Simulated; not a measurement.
# CH3FSSi: a spread of methods and bases

How do the results and run time of CH3FSSi respond when the settings are drawn wide?

Program: an electronic-structure code, Gaussian basis. Level of theory: the settings change from run to run. These are calculated values, not measurements.

### Step 1. The relaxed structure

The geometry comes from an earlier relaxation with PBE0-D4 in a triple-zeta def2 set; it is a stationary point, not always the lowest conformer.

7 atoms, charge 0, spin multiplicity 1.

Atoms are counted from 1 here; the program's logs count them from 0.

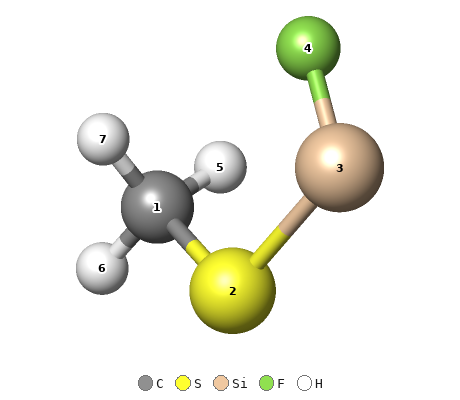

The geometry (carbon grey, sulfur yellow, silicon light orange, fluorine green, hydrogen white); atoms are numbered from 1 in the order of the file.

### Step 2. HSE06/x2c-TZVPPall

This run has relativity set to scalar.

in.yaml reads:

```yaml
crystal:
  periodic: [false, false, false]
  atoms:
    - {symbol: C, position_ang: [-0.510330, 0.719339, -0.084693]}
    - {symbol: S, position_ang: [0.966168, 0.425610, 0.931818]}
    - {symbol: Si, position_ang: [1.575028, -1.577123, 0.511562]}
    - {symbol: F, position_ang: [0.440447, -2.009489, -0.562642]}
    - {symbol: H, position_ang: [-1.301842, 0.023185, 0.183704]}
    - {symbol: H, position_ang: [-0.835819, 1.739089, 0.115162]}
    - {symbol: H, position_ang: [-0.272452, 0.611387, -1.140613]}
basis:
  gaussian: {orbitals: x2c-TZVPPall}
hamiltonian: {xc: {name: HSE06}, pseudopotentials: {relativity: scalar}}
output: {forces: true}
```

Run with:

```
dft run in.yaml --threads 2 --pin off --events-out ev --progress --plain --max-ram 22528MiB --backend cpu
```

Standard output:

```text
Functional definition: HSE06
  name "HSE06"
  cite "Heyd, Scuseria & Ernzerhof, J. Chem. Phys. 118, 8207 (2003) doi:10.1063/1.1564060"
  cite "Krukau, Vydrov, Izmaylov & Scuseria, J. Chem. Phys. 125, 224106 (2006) doi:10.1063/1.2404663"
  cite "Heyd & Scuseria, J. Chem. Phys. 120, 7274 (2004) doi:10.1063/1.1668634"
  cite "Ernzerhof & Perdew, J. Chem. Phys. 109, 3313 (1998) doi:10.1063/1.476928"
  cite "Perdew, Burke & Ernzerhof, Phys. Rev. Lett. 77, 3865 (1996) doi:10.1103/PhysRevLett.77.3865"
  parent pbe
  parameter a = 0.25
  parameter omega = 0.11/bohr
  # The whole range is PBE's own exchange, as in plane waves. The composition of these papers is wPBEh.
  exchange = pbe_x - a*pbe_x_sr(omega) + a*exact_x_sr(omega)
  correlation = pbe_c
1122 factors; their error is unknown
83 factors; integrals over basis functions are off by at most 4.0e-7 eV
mean field evaluation 1: about -22551.1471 eV, gradient 5.3e1 eV
mean field evaluation 2: about -22542.1125 eV, gradient 8.5e1 eV
mean field evaluation 4: about -22556.9289 eV, gradient 4.2e0 eV
mean field evaluation 8: about -22556.9630 eV, gradient 1.3e-1 eV
mean field evaluation 16: about -22557.0032 eV, gradient 2.1e-4 eV
mean field -22557.00317278 eV, -828.9545769137 hartree, gradient 7.5e-5 eV, S^2 0.000000; 0 other end points of the search recorded, 0 dependent functions left out
the calculation of the forces begins
reference -22557.00320619 eV, -828.9545781414 hartree; 24, 24 occupied and 164, 164 virtual orbitals, 1122 factors
Total energy: -22557.00320619 eV, -828.9545781414 hartree
Relativity: scalar
Atom 0 at    -0.510330     0.719339    -0.084693 Å, force    -0.038622     0.016540    -0.025924 eV/Å
Atom 1 at     0.966168     0.425610     0.931818 Å, force     0.012676     0.030204     0.024490 eV/Å
Atom 2 at     1.575028    -1.577123     0.511562 Å, force     0.021196    -0.025265     0.005450 eV/Å
Atom 3 at     0.440447    -2.009489    -0.562642 Å, force    -0.009263    -0.019775    -0.016212 eV/Å
Atom 4 at    -1.301842     0.023185     0.183704 Å, force     0.015350     0.014553    -0.005136 eV/Å
Atom 5 at    -0.835819     1.739089     0.115162 Å, force     0.005586    -0.019374    -0.003904 eV/Å
Atom 6 at    -0.272452     0.611387    -1.140613 Å, force    -0.006923     0.003117     0.021235 eV/Å
Dipole moment:    -0.196612     0.162074    -0.080584 e Å
```

It took 3.4 s on 2 threads of AMD EPYC 7R13, shared host; peak memory 0.5 GiB.

Largest force 0.049 eV/Å, dipole 1.28 D.

### Step 3. wB97/ANO-RCC-VTZP

Edit in.yaml of step 2 so:

```diff
@@ -11,4 +11,4 @@
 basis:
-  gaussian: {orbitals: x2c-TZVPPall}
-hamiltonian: {xc: {name: HSE06}, pseudopotentials: {relativity: scalar}}
+  gaussian: {orbitals: ANO-RCC-VTZP}
+hamiltonian: {xc: {name: wB97}}
 output: {forces: true}
```

Same command.

Standard output:

```text
Functional definition: wB97
  name "wB97"
  cite "Chai & Head-Gordon, J. Chem. Phys. 128, 084106 (2008) doi:10.1063/1.2834918"
  cite "Becke, J. Chem. Phys. 107, 8554 (1997) doi:10.1063/1.475007"
  parameter omega = 0.4/bohr
  parameter cx1 = 1.13116
  parameter cx2 = -2.74915
  parameter cx3 = 12.0900
  parameter cx4 = -5.71642
  parameter css1 = -2.55352
  parameter css2 = 11.8926
  parameter css3 = -26.9452
  parameter css4 = 17.0927
  parameter cos1 = 3.99051
  parameter cos2 = -17.0066
  parameter cos3 = 1.07292
  parameter cos4 = 8.88211
  # The coefficients of nought are those of the uniform gas.
  exchange = spin_sum(e_x_unif_sr(omega)*poly(b97_u_x, 1, cx1, cx2, cx3, cx4)) + exact_x_lr(omega)
  correlation = spin_sum(e_c_pw_same_spin*poly(b97_u_same, 1, css1, css2, css3, css4))
      + integral(e_c_pw_opposite_spin*poly(b97_u_opposite, 1, cos1, cos2, cos3, cos4))
1274 factors; their error is unknown
434 factors; integrals over basis functions are off by at most 2.1e-5 eV
mean field evaluation 1: about -22565.1557 eV, gradient 3.9e1 eV
mean field evaluation 2: about -22565.2449 eV, gradient 4.5e1 eV
mean field evaluation 4: about -22568.1281 eV, gradient 1.7e0 eV
mean field evaluation 8: about -22568.1408 eV, gradient 1.1e-1 eV
mean field evaluation 16: about -22568.0850 eV, gradient 1.6e-4 eV
mean field -22568.08500609 eV, -829.3618267765 hartree, gradient 5.7e-5 eV, S^2 0.000000; 0 other end points of the search recorded, 0 dependent functions left out
the calculation of the forces begins
reference -22568.08499083 eV, -829.3618262155 hartree; 24, 24 occupied and 146, 146 virtual orbitals, 1274 factors
Total energy: -22568.08499083 eV, -829.3618262155 hartree
Relativity: scalar
Atom 0 at    -0.510330     0.719339    -0.084693 Å, force     0.116502    -0.047826     0.065973 eV/Å
Atom 1 at     0.966168     0.425610     0.931818 Å, force    -0.030942    -0.158395    -0.093525 eV/Å
Atom 2 at     1.575028    -1.577123     0.511562 Å, force     0.255834     0.283276     0.325344 eV/Å
Atom 3 at     0.440447    -2.009489    -0.562642 Å, force    -0.314442    -0.080310    -0.280268 eV/Å
Atom 4 at    -1.301842     0.023185     0.183704 Å, force    -0.009761     0.009094    -0.002175 eV/Å
Atom 5 at    -0.835819     1.739089     0.115162 Å, force    -0.006592    -0.015861    -0.011827 eV/Å
Atom 6 at    -0.272452     0.611387    -1.140613 Å, force    -0.010599     0.010022    -0.003522 eV/Å
Dipole moment:    -0.197105     0.141218    -0.090268 e Å
```

It took 11 s on 2 threads of AMD EPYC 7R13, shared host; peak memory 0.48 GiB.

Largest force 0.502 eV/Å, dipole 1.24 D.

### Step 4. RPBE/6-31++G**

Options: unrestricted orbitals, D3(BJ) with three-body dispersion.

Edit in.yaml of step 3 so:

```diff
@@ -11,4 +11,5 @@
 basis:
-  gaussian: {orbitals: ANO-RCC-VTZP}
-hamiltonian: {xc: {name: wB97}}
+  gaussian: {orbitals: "6-31++G**"}
+magnetization: {spin_polarized: true, initial_magnetization: 0}
+hamiltonian: {xc: {name: RPBE}, dispersion: d3bjatm}
 output: {forces: true}
```

The command is unchanged.

Standard output:

```text
Functional definition: RPBE
  name "RPBE"
  cite "Hammer, Hansen & Nørskov, Phys. Rev. B 59, 7413 (1999) doi:10.1103/PhysRevB.59.7413"
  cite "Perdew, Burke & Ernzerhof, Phys. Rev. Lett. 77, 3865 (1996) doi:10.1103/PhysRevLett.77.3865"
  parameter kappa = 0.804
  parameter beta = 0.06672455060314922
  exchange = rpbe_x(kappa = kappa, mu = beta*pi^2/3)
  correlation = pbe_c(beta = beta)
1006 factors; their error is unknown
mean field evaluation 1: about -22505.5994 eV, gradient 4.5e1 eV
mean field evaluation 2: about -22477.2442 eV, gradient 8.8e1 eV
mean field evaluation 4: about -22514.4108 eV, gradient 7.6e0 eV
mean field evaluation 8: about -22514.6331 eV, gradient 2.2e-1 eV
mean field evaluation 16: about -22514.5808 eV, gradient 3.1e-5 eV
mean field -22514.58077557 eV, -827.3955825714 hartree, gradient 3.1e-5 eV, S^2 0.000000; 0 other end points of the search recorded, 0 dependent functions left out
the calculation of the forces begins
reference -22514.58084028 eV, -827.3955849492 hartree; 24, 24 occupied and 78, 78 virtual orbitals, 1006 factors
Total energy: -22515.66538734 eV, -827.4354413185 hartree
Atom 0 at    -0.510330     0.719339    -0.084693 Å, force    -0.117633     0.041330    -0.076200 eV/Å
Atom 1 at     0.966168     0.425610     0.931818 Å, force     0.314626     0.335170     0.395185 eV/Å
Atom 2 at     1.575028    -1.577123     0.511562 Å, force     1.219112     0.058348     0.973347 eV/Å
Atom 3 at     0.440447    -2.009489    -0.562642 Å, force    -1.126460    -0.468804    -1.084356 eV/Å
Atom 4 at    -1.301842     0.023185     0.183704 Å, force    -0.246819    -0.221779     0.071185 eV/Å
Atom 5 at    -0.835819     1.739089     0.115162 Å, force    -0.106028     0.299030     0.050760 eV/Å
Atom 6 at    -0.272452     0.611387    -1.140613 Å, force     0.063201    -0.043295    -0.329921 eV/Å
Dipole moment:    -0.228889     0.156541    -0.108133 e Å
```

It took 2 s on 2 threads of AMD EPYC 7R13, shared host.

Largest force 1.632 eV/Å, dipole 1.43 D, ⟨S²⟩ 0.000.

### Step 5. BCCD(T)/cc-pVDZ

Set apart from the defaults: atoms shaken by 0.03 Å, correlated electrons set to all.

in.yaml reads:

```yaml
crystal:
  periodic: [false, false, false]
  atoms:
    - {symbol: C, position_ang: [-0.531844, 0.771487, -0.061365]}
    - {symbol: S, position_ang: [0.926171, 0.416146, 0.917976]}
    - {symbol: Si, position_ang: [1.540503, -1.564156, 0.496555]}
    - {symbol: F, position_ang: [0.488024, -1.994571, -0.610454]}
    - {symbol: H, position_ang: [-1.265708, 0.006152, 0.157837]}
    - {symbol: H, position_ang: [-0.831788, 1.754199, 0.124431]}
    - {symbol: H, position_ang: [-0.258795, 0.637641, -1.058691]}
basis:
  gaussian: {orbitals: cc-pVDZ}
hamiltonian: {xc: {name: HF}}
correlation: {method: bccd_t, electrons: all}
```

Same command.

Standard output:

```text
Functional definition: HF
  name "HF"
  cite "Fock, Z. Phys. 61, 126 (1930) doi:10.1007/BF01340294"
  parent pbe
  exchange = exact_x
  correlation = 0
766 factors; integrals over basis functions are off by at most 1.1e-3 eV
mean field evaluation 1: about -22462.7159 eV, gradient 2.8e1 eV
mean field evaluation 2: about -22462.7961 eV, gradient 2.8e1 eV
mean field evaluation 4: about -22464.6759 eV, gradient 2.7e0 eV
mean field evaluation 8: about -22464.7117 eV, gradient 2.0e-1 eV
mean field evaluation 16: about -22464.1343 eV, gradient 1.7e1 eV
mean field -22464.71199721 eV, -825.5629387689 hartree, gradient 8.2e-7 eV, S^2 0.000000; 0 other end points of the search recorded, 0 dependent functions left out
reference -22464.71199721 eV, -825.5629387689 hartree; 24, 24 occupied and 55, 55 virtual orbitals, 766 factors
second order -15.20241516 eV of doubles, -0.00000000 eV of singles
cycle   1  -15.74551952 eV  change   -5.4e-1 eV  update   1.0e-1
cycle   2  -16.12820105 eV  change   -3.8e-1 eV  update   3.4e-2
cycle   3  -16.23467687 eV  change   -1.1e-1 eV  update   2.0e-2
cycle   4  -16.22551035 eV  change    9.2e-3 eV  update   5.2e-3
cycle   5  -16.21900290 eV  change    6.5e-3 eV  update   2.2e-3
cycle   6  -16.21913821 eV  change   -1.4e-4 eV  update   1.0e-3
cycle   7  -16.21861022 eV  change    5.3e-4 eV  update   3.9e-4
cycle   8  -16.21845620 eV  change    1.5e-4 eV  update   1.6e-4
cycle   9  -16.21851315 eV  change   -5.7e-5 eV  update   5.1e-5
cycle  10  -16.21851897 eV  change   -5.8e-6 eV  update   1.7e-5
perturbative correction -0.48092893 eV, -0.0176738122 hartree
Total energy: -22481.41144511 eV, -826.1766321600 hartree
```

Wall time 8.5 s (2 threads of AMD EPYC 7R13, shared host); peak memory 0.49 GiB.

(Continued in part 2 of 2.)
